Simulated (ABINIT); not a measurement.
# MoSe (Fm-3m) in ABINIT: single point with LDA

Aim: the single point of MoSe with LDA.

All numbers are computed with ABINIT 10.8.3 (patched build); they aren't measurements. Logs are shortened: lines on timing, memory, paths and dates and some standing lists are left out, and cuts for length are marked. The log counts tension as positive stress, the text compression.

## Step 1: Starting point

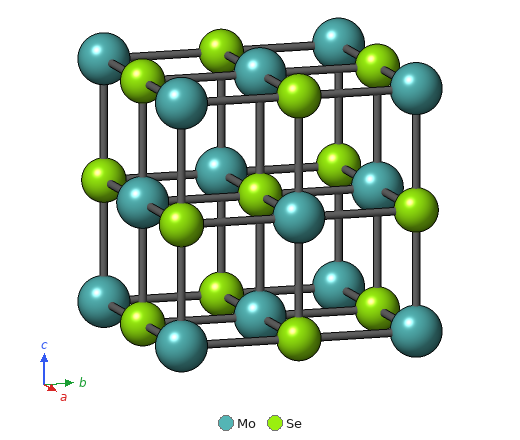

The structure, seen slightly off an axis (molybdenum teal, selenium green).

The cell was built by a generator and needn't be a form met in nature.

## Step 2: Single point, LDA

File run.abi:

```
# Pseudopotentials
pp_dirpath "./"
pseudos "Mo.hgh, Se.hgh"

# Structure
acell 4.0911494374 4.0911494374 4.0911494374 Angstrom
rprim
     0.0000000000     0.7071067812     0.7071067812
     0.7071067812     0.0000000000     0.7071067812
     0.7071067812     0.7071067812     0.0000000000
ntypat 2
znucl 42 34
natom 2
typat 1 2
xred
     0.0000000000     0.0000000000     0.0000000000
     0.5000000000     0.5000000000     0.5000000000

# Plane-wave basis
ecut 38.0

# k points
kptopt 1
ngkpt 6 6 6
nshiftk 1
shiftk 0.0 0.0 0.0

# Exchange and correlation
ixc 7

# Bands and occupations
nband 10
occopt 3
tsmear 0.05 eV

# SCF cycle
nstep 100
tolvrs 1.0e-10

# Output
iomode 3
prtwf 0
prtden 0
prteig 0
prtebands 0
enunit 1
prtvol 2
```

Potentials or basis: HGH LDA.

Run with:

```sh
abinit run.abi > log 2>&1
```

run.abo:

```text
.Version 10.8.3 of ABINIT
 Symmetries : space group Fm -3 m (#225); Bravais cF (face-center cubic)
================================================================================
 Values of the parameters that define the memory need of the present run
     intxc =       0    ionmov =       0      iscf =       7    lmnmax =       6
     lnmax =       6     mgfft =      45  mpssoang =       3    mqgrid =    3001
     natom =       2  nloc_mem =       1    nspden =       1   nspinor =       1
    nsppol =       1      nsym =      48    n1xccc =       0    ntypat =       2
    occopt =       3   xclevel =       1
       mpw =        3675          nfft =       91125          nkpt =          16
================================================================================
================================================================================

--------------------------------------------------------------------------------
------------- Echo of variables that govern the present computation ------------
--------------------------------------------------------------------------------
 -outvars: echo values of preprocessed input variables --------
            acell      7.7311519768E+00  7.7311519768E+00  7.7311519768E+00 Bohr
              amu      9.59400000E+01  7.89600000E+01
             ecut      3.80000000E+01 Hartree
           enunit           1
              ixc           7
         kptrlatt        6    0    0      0    6    0      0    0    6
          kptrlen      4.63869119E+01
            natom           2
            nband          10
            ngfft          45      45      45
             nkpt          16
            nstep         100
             nsym          48
           ntypat           2
           occopt           3
           prtden           0
        prtebands           0
           prteig           0
           prtvol           2
            prtwf           0
            rprim      0.0000000000E+00  7.0710678120E-01  7.0710678120E-01
                       7.0710678120E-01  0.0000000000E+00  7.0710678120E-01
                       7.0710678120E-01  7.0710678120E-01  0.0000000000E+00
          spgroup         225
           tolvrs      1.00000000E-10
           tsmear      1.83746611E-03 Hartree
            typat      1  2
           xangst      0.0000000000E+00  0.0000000000E+00  0.0000000000E+00
                       2.8928795101E+00  2.8928795101E+00  2.8928795101E+00
            xcart      0.0000000000E+00  0.0000000000E+00  0.0000000000E+00
                       5.4667499893E+00  5.4667499893E+00  5.4667499893E+00
             xred      0.0000000000E+00  0.0000000000E+00  0.0000000000E+00
                       5.0000000000E-01  5.0000000000E-01  5.0000000000E-01
            znucl       42.00000   34.00000

================================================================================

 chkinp: Checking input parameters for consistency.

================================================================================
== DATASET  1 ==================================================================

--- !DatasetInfo
iteration_state: {dtset: 1, }
dimensions: {natom: 2, nkpt: 16, mband: 10, nsppol: 1, nspinor: 1, nspden: 1, mpw: 3675, }
cutoff_energies: {ecut:  38.0, pawecutdg:  -1.0, }
electrons: {nelect:   1.20000000E+01, charge:   0.00000000E+00, occopt:   3.00000000E+00, tsmear:   1.83746611E-03, }
meta: {optdriver: 0, ionmov: 0, optcell: 0, iscf: 7, paral_kgb: 0, }
...

 Exchange-correlation functional for the present dataset will be:
  LDA: Perdew-Wang 92 LSD fit to Ceperley-Alder data - ixc=7
  J.P.Perdew and Y.Wang, PRB 45, 13244 (1992)

 Real(R)+Recip(G) space primitive vectors, cartesian coordinates (Bohr,Bohr^-1):
 R(1)=  0.0000000  5.4667500  5.4667500  G(1)= -0.0914620  0.0914620  0.0914620
 R(2)=  5.4667500  0.0000000  5.4667500  G(2)=  0.0914620 -0.0914620  0.0914620
 R(3)=  5.4667500  5.4667500  0.0000000  G(3)=  0.0914620  0.0914620 -0.0914620
 Unit cell volume ucvol=  3.2675153E+02 bohr^3
 Angles (23,13,12)=  6.00000000E+01  6.00000000E+01  6.00000000E+01 degrees

 getcut: wavevector=  0.0000  0.0000  0.0000  ngfft=  45  45  45
         ecut(hartree)=     38.000   => boxcut(ratio)=   2.05093

--- Pseudopotential description ------------------------------------------------
- pspini: atom type   1  psp file is ./Mo.hgh
    3    1    2    0      2001   0.00000      pspcod,pspxc,lmax,lloc,mmax,r2well

 pspatm : COMMENT -
  the projectors are not normalized,
  so that the KB energies are not consistent with
  definition in PRB44, 8503 (1991).
[... 93 lines left out ...]
  3.56E-16 7.77E-15 1.12E-14 1.12E-14 7.15E-16 3.89E-16 1.24E-14 1.20E-14
  8.58E-15 9.34E-15
   0.3333  0.1667  0.0000    1  7.24225E-08 kpt; spin; max resid(k); each band:
  4.09E-16 7.42E-15 1.16E-14 1.15E-14 5.56E-15 3.99E-15 9.69E-15 1.40E-14
[... 16 lines left out ...]
  -0.3333  0.3333  0.0000    1  1.80646E-14 kpt; spin; max resid(k); each band:
  8.13E-16 6.04E-15 5.65E-15 1.08E-14 1.02E-14 8.80E-16 1.81E-14 4.15E-15
  1.54E-14 1.41E-14
   0.5000  0.5000  0.0000    1  1.83212E-15 kpt; spin; max resid(k); each band:
  1.43E-15 4.54E-17 6.07E-17 6.07E-17 1.52E-15 2.43E-16 8.48E-17 4.01E-16
  1.83E-15 2.43E-16
   0.5000  0.3333  0.1667    1  1.56955E-12 kpt; spin; max resid(k); each band:
  6.72E-16 5.73E-15 9.85E-15 9.02E-15 6.30E-15 8.59E-15 1.06E-14 1.19E-14
  9.61E-14 1.57E-12
  -0.3333  0.3333  0.1667    1  1.93760E-05 kpt; spin; max resid(k); each band:
  8.02E-16 5.77E-15 7.46E-15 1.11E-14 1.07E-14 9.31E-15 8.92E-15 2.55E-14
  1.21E-14 1.94E-05
  -0.3333  0.5000  0.1667    1  7.06201E-15 kpt; spin; max resid(k); each band:
  1.17E-15 2.91E-15 6.83E-15 5.99E-15 7.06E-15 6.59E-15 4.33E-15 3.05E-16
  4.32E-15 7.00E-15
 reduced coordinates (array xred) for    2 atoms
       0.000000000000      0.000000000000      0.000000000000
       0.500000000000      0.500000000000      0.500000000000
 rms dE/dt=  0.0000E+00; max dE/dt=  0.0000E+00; dE/dt below (all hartree)
    1       0.000000000000      0.000000000000      0.000000000000
    2       0.000000000000      0.000000000000      0.000000000000

 cartesian coordinates (angstrom) at end:
    1      0.00000000000000     0.00000000000000     0.00000000000000
    2      2.89287951008811     2.89287951008811     2.89287951008811

 cartesian forces (hartree/bohr) at end:
    1     -0.00000000000000    -0.00000000000000    -0.00000000000000
    2     -0.00000000000000    -0.00000000000000    -0.00000000000000
 frms,max,avg= 0.0000000E+00 0.0000000E+00   0.000E+00  0.000E+00  0.000E+00 h/b

 cartesian forces (eV/Angstrom) at end:
    1     -0.00000000000000    -0.00000000000000    -0.00000000000000
    2     -0.00000000000000    -0.00000000000000    -0.00000000000000
 frms,max,avg= 0.0000000E+00 0.0000000E+00   0.000E+00  0.000E+00  0.000E+00 e/A
 length scales=  7.731151976848  7.731151976848  7.731151976848 bohr
              =  4.091149437400  4.091149437400  4.091149437400 angstroms
 Fermi (or HOMO) energy (eV) =   1.43651   Average Vxc (eV)=  -9.65249
 Eigenvalues (   eV  ) for nkpt=  16  k points:
 kpt#   1, nband= 10, wtk=  0.00463, kpt=  0.0000  0.0000  0.0000 (reduced coord)
 -12.70873   -0.41389   -0.41389   -0.41389    0.32270    0.32270    0.32270    0.62630
   0.62630    2.14105
 kpt#   2, nband= 10, wtk=  0.03704, kpt=  0.1667  0.0000  0.0000 (reduced coord)
 -12.54286   -2.04572   -1.38006   -1.38006    0.57515    0.57515    0.70621    1.88975
   1.88975    3.66187
 kpt#   3, nband= 10, wtk=  0.03704, kpt=  0.3333  0.0000  0.0000 (reduced coord)
 -12.17185   -3.76098   -2.23076   -2.23076    1.08456    1.08456    1.21840    3.57140
   3.57140    4.71715
 kpt#   4, nband= 10, wtk=  0.01852, kpt=  0.5000  0.0000  0.0000 (reduced coord)
 -11.96034   -4.44253   -2.52715   -2.52715    1.38773    1.38773    1.69943    4.08380
   4.51402    4.51402
 kpt#   5, nband= 10, wtk=  0.02778, kpt=  0.1667  0.1667  0.0000 (reduced coord)
 -12.50072   -2.49399   -1.08485   -1.08485    0.06015    0.74680    1.23226    1.23226
   1.50921    4.74312
 kpt#   6, nband= 10, wtk=  0.11111, kpt=  0.3333  0.1667  0.0000 (reduced coord)
 -12.22784   -3.41107   -2.04198   -1.77008    0.30787    1.17783    1.45155    2.12483
[... 16 lines left out ...]
 kpt#  12, nband= 10, wtk=  0.05556, kpt= -0.3333  0.3333  0.0000 (reduced coord)
 -11.93597   -3.52100   -2.93427   -2.32489    0.88394    1.39732    1.78614    1.88906
   3.28526    5.34374
 kpt#  13, nband= 10, wtk=  0.01389, kpt=  0.5000  0.5000  0.0000 (reduced coord)
 -12.00645   -3.33829   -1.54311   -1.54311   -0.61634    1.13438    1.71763    1.71763
   2.13459    2.94944
 kpt#  14, nband= 10, wtk=  0.11111, kpt=  0.5000  0.3333  0.1667 (reduced coord)
 -12.03599   -3.62916   -2.32695   -2.28569    0.63362    1.41823    1.69418    1.75987
   3.28878    5.67685
 kpt#  15, nband= 10, wtk=  0.11111, kpt= -0.3333  0.3333  0.1667 (reduced coord)
 -11.93597   -3.57108   -2.76968   -2.45048    1.11736    1.16106    1.68417    2.33757
   2.63490    6.61411
 kpt#  16, nband= 10, wtk=  0.05556, kpt= -0.3333  0.5000  0.1667 (reduced coord)
 -11.94782   -3.12932   -2.57621   -2.43917    0.56794    1.54503    1.69109    1.71902
   2.04771    5.01790
 Total charge density [el/Bohr^3]
)     Maximum=    1.6968E-01  at reduced coord.    0.9333    0.9333    0.9556
)Next maximum=    1.6968E-01  at reduced coord.    0.1778    0.9333    0.9556
)     Minimum=    6.2736E-08  at reduced coord.    0.0000    0.0000    0.0000
)Next minimum=    1.4261E-05  at reduced coord.    0.5111    0.4889    0.4889
   Integrated=    1.2000E+01

--- !EnergyTerms
iteration_state     : {dtset: 1, }
comment             : Components of total free energy in Hartree
kinetic             :  1.10425705099947E+01
hartree             :  1.26014652384405E+00
xc                  : -3.97593852146347E+00
Ewald energy        : -1.86843571520393E+01
psp_core            :  2.61612050414611E+00
local_psp           : -4.30458229893698E+00
non_local_psp       : -5.40224515007651E+00
internal            : -1.74482855845314E+01
'-kT*entropy'       : -1.78602804259512E-03
total_energy        : -1.74500716125740E+01
total_energy_eV     : -4.74840638669780E+02
band_energy         : -1.33470537874687E+00
...

 Cartesian components of stress tensor (hartree/bohr^3)
  sigma(1 1)=  8.13747536E-04  sigma(3 2)=  0.00000000E+00
  sigma(2 2)=  8.13747536E-04  sigma(3 1)=  0.00000000E+00
  sigma(3 3)=  8.13747536E-04  sigma(2 1)=  0.00000000E+00

-Cartesian components of stress tensor (GPa)         [Pressure= -2.3941E+01 GPa]
- sigma(1 1)=  2.39412791E+01  sigma(3 2)=  0.00000000E+00
- sigma(2 2)=  2.39412791E+01  sigma(3 1)=  0.00000000E+00
- sigma(3 3)=  2.39412791E+01  sigma(2 1)=  0.00000000E+00

== END DATASET(S) ==============================================================
================================================================================

 -outvars: echo values of variables after computation  --------
            acell      7.7311519768E+00  7.7311519768E+00  7.7311519768E+00 Bohr
           etotal     -1.7450071613E+01
            fcart     -0.0000000000E+00 -0.0000000000E+00 -0.0000000000E+00
                      -0.0000000000E+00 -0.0000000000E+00 -0.0000000000E+00
            rprim      0.0000000000E+00  7.0710678120E-01  7.0710678120E-01
                       7.0710678120E-01  0.0000000000E+00  7.0710678120E-01
                       7.0710678120E-01  7.0710678120E-01  0.0000000000E+00
           strten      8.1374753589E-04  8.1374753589E-04  8.1374753589E-04
                       0.0000000000E+00  0.0000000000E+00  0.0000000000E+00
           xangst      0.0000000000E+00  0.0000000000E+00  0.0000000000E+00
                       2.8928795101E+00  2.8928795101E+00  2.8928795101E+00
             xred      0.0000000000E+00  0.0000000000E+00  0.0000000000E+00
                       5.0000000000E-01  5.0000000000E-01  5.0000000000E-01
 Calculation completed.
```

Wall time 21 s (1 thread of Arm Neoverse V1, shared host); peak memory 0.08 GiB.

What came out:

```yaml
Free_energy: -474.8406 eV
Pressure: -23.9 GPa
Band_gap_on_the_k_mesh: none (metal or under the smearing width)
Valence_electrons_inside_the_program's_atomic_spheres: Mo 2.88; Se 3.20
```

Caveat: so large a pressure means that the cell lies far from this level's equilibrium, or that cutoff or potentials fall short; HGH potentials are hard and often keep d shells in the core, so these values are rough.
